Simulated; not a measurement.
# EuP₃: which moments are parallel?

EuP₃ (space group C2/m, No. 12). Collinear spins, PBEsol+U. Red arrows stand for moments up, blue ones for moments down; the arrows' direction in space is only a way to draw them. Other atoms are drawn small. Thin lines mark a cell that repeats in the calculation.

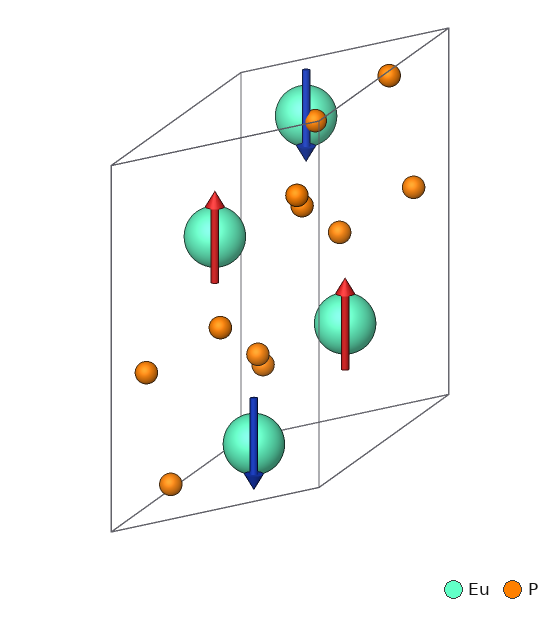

The Eu atoms carry 6.85 μB each, as the program attributes them to the atoms. Counted once each, as many moments point up as down, so the order is antiferromagnetic. Seen from any one Eu atom, of the 2 Eu at 3.87 Å, 1 is parallel and 1 antiparallel; of the 2 Eu at 4.03 Å, 1 is parallel and 1 antiparallel; both Eu at 5.58 Å are antiparallel. One run doesn't tell whether another order has a lower energy.

Measured cost: 6.6 min on 4 threads of Arm Neoverse V2, shared host (SCF, PBEsol+U, spin-polarised, EuP3, 16 atoms, k-mesh 6×4×7, cutoff 420 eV).
